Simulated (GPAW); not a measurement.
# How LiBr absorbs light

LiBr, cubic, space group Fm3̄m (No. 225), a = 5.501 Å. The run used LDA in GPAW, with local fields in the random-phase approximation (RPA), on a mesh of 22 × 22 × 22 k-points, with Lorentzian lines of 0.20 eV full width, widened afterwards by a Gaussian of 0.27 eV to dampen the ripples of the k-mesh. The curve follows from the dielectric function.

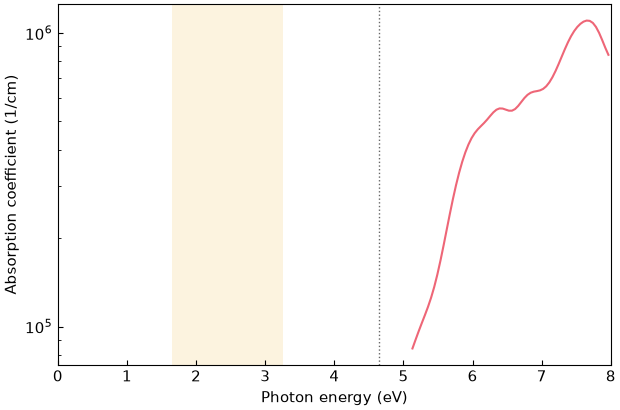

The dotted line marks the smallest vertical gap on the mesh, 4.65 eV. The absorption curve is drawn from 5.1 eV on, since nearer the gap the width of the lines shapes it. At 6.0 eV the coefficient is 440000 per cm, so the intensity falls to 1/e within 22.5 nm. Visible light is shaded. All of it lies below the calculated gap, so a perfect crystal would be colourless at this level.

Small bumps, above all near the onset, can be left over from the k-mesh. The attraction between electron and hole is left out; with a gap this wide it binds excitons that shape the first part of a measured spectrum. Since LDA tends to underestimate gaps, a measured spectrum probably starts at higher energy, and what the run absorbs below the true gap is an error of the functional.

Measured cost of this study's runs, whether or not they are used above (GPAW, LDA, LiBr, 2 atoms, cutoff 450 eV), all on 1 thread of Arm Neoverse V2, shared host:

| run | k-mesh | local-field cutoff | wall time |
| --- | --- | --- | --- |
| SCF | 7×7×7 | – | 2.4 s |
| states at fixed density | 22×22×22 | – | 1.7 min |
| dielectric function | 22×22×22 | 100 eV | 19 s |

Each time is that of one step. Some steps read the files of earlier runs, which need not all be listed here.
